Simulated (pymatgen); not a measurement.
# X-ray and neutron powder patterns of CaFe₂O₄

CaFe₂O₄ in the trigonal space group R3m, a = 6.222 Å and c = 15.812 Å (computed by DFT). Both patterns were computed from this one structure by kinematic theory, for Cu Kα radiation (1.5418 Å) and neutrons of 1.622 Å (nuclear scattering alone). The axis d doesn’t depend on the wavelength, so lines of the same planes stand at the same place.

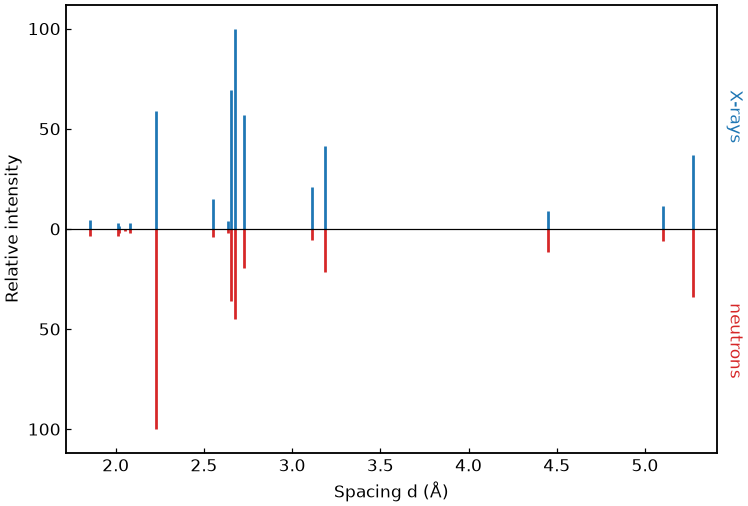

In the range that both cover, (113) (d = 2.679 Å) is the strongest line with X-rays and (024) (d = 2.226 Å) with neutrons. (024) goes from 59 % with X-rays to 100 % with neutrons. (113) goes from 100 % with X-rays to 45 % with neutrons. X-rays scatter from electrons, so Fe with 26 of them outweighs O with 8, and the atoms' scattering falls off towards small d. Neutrons scatter from nuclei, without such a fall-off, and with scattering lengths that have nothing to do with the number of electrons: 9.4 fm for Fe, 4.7 fm for Ca and 5.8 fm for O. The X-ray pattern was computed with the atoms at rest, the neutron pattern with B factors of 1.2 to 1.7 Å². Both patterns are scaled to their strongest line in the range shown; lines under about 0.5 % are missing. The run says nothing on whether this crystal structure is the stable one.

What the underlying runs cost (pymatgen, CaFe2O4), all on 1 thread of Arm Neoverse V1, shared host:

| run | wall time |
| --- | --- |
| X-ray powder pattern | 1.5 s |
| neutron powder pattern | 1.7 s |
